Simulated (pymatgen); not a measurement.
# Cs₂KMnF₆ seen with X-rays and with neutrons

Cs₂KMnF₆ (space group Fm3̄m, No. 225); a = 9.067 Å. The two patterns below are simulations from the same structure, for Cu Kα radiation (1.5418 Å) and neutrons of 2.41 Å (without magnetic scattering). The axis d doesn’t depend on the wavelength, so lines of the same planes stand at the same place.

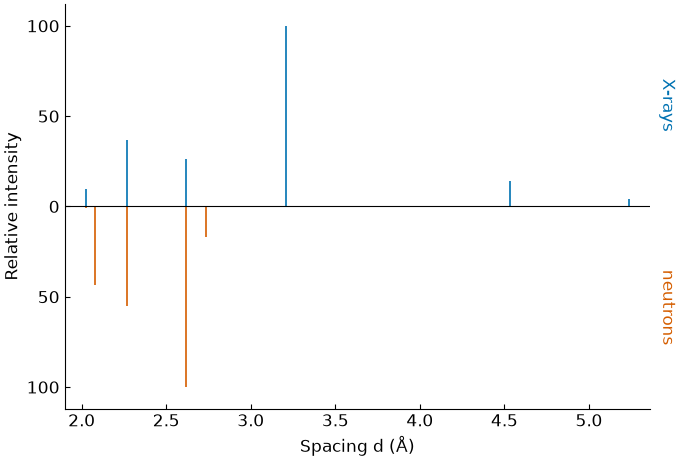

In the range that both cover, (220) (d = 3.206 Å) is the strongest line with X-rays and (222) (d = 2.617 Å) with neutrons. (222) goes from 26 % with X-rays to 100 % with neutrons. X-rays scatter from electrons, so Cs with 55 of them outweighs F with 9, and the atoms' scattering falls off towards small d. Neutrons scatter from nuclei, without such a fall-off, and with scattering lengths that have nothing to do with the number of electrons: 5.4 fm for Cs, −3.7 fm for Mn, 3.7 fm for K and 5.7 fm for F. The negative sign of Mn means a phase opposite to that of the other nuclei. The X-ray pattern was computed with the atoms at rest, the neutron pattern with B factors of 0.6 to 0.9 Å². Both patterns are scaled to their strongest line in the range shown; lines under about 0.5 % are missing.

Run times and hardware (pymatgen, Cs2KMnF6), all on 1 thread of Arm Neoverse N1, shared host:

| run | wall time |
| --- | --- |
| X-ray powder pattern | 2.7 s |
| neutron powder pattern | 2.7 s |
